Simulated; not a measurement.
# EuVO₄: crystal structure

EuVO₄ in the tetragonal space group I4₁/amd, with a = 7.336 Å and c = 6.415 Å. Cell and atoms were relaxed with PBE.

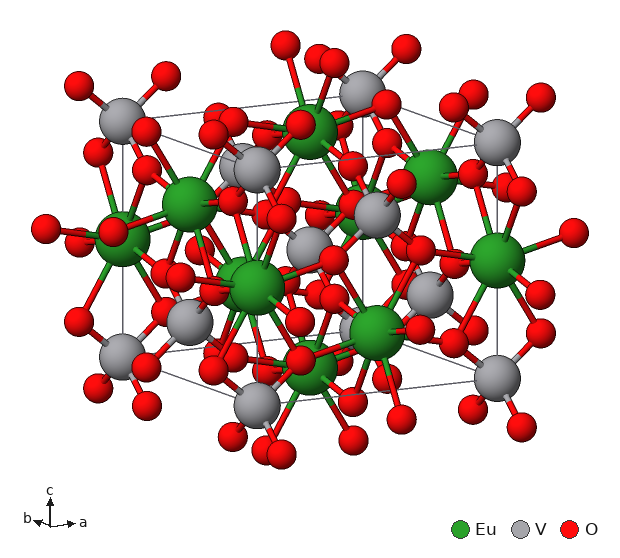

Thin lines mark the conventional cell. Atoms beyond the cell are drawn where they complete the neighbours of those inside.

## Read from the plot

1. How many O atoms surround each Eu, and how far away?
2. By how many O atoms is V surrounded, and in which shape?
3. And seen from O: to which atoms is it bound?

## Answers

1. Eight O, 2.39–2.50 Å away.
2. Four O, at the corners of a distorted tetrahedron, 1.72 Å away.
3. To two Eu and one V.

Measured cost: 3.6 min on 4 threads of Arm Neoverse V1, shared host (cell relaxation, PBE, spin-polarised, EuVO4, 12 atoms, k-mesh 6×6×6, cutoff 420 eV).
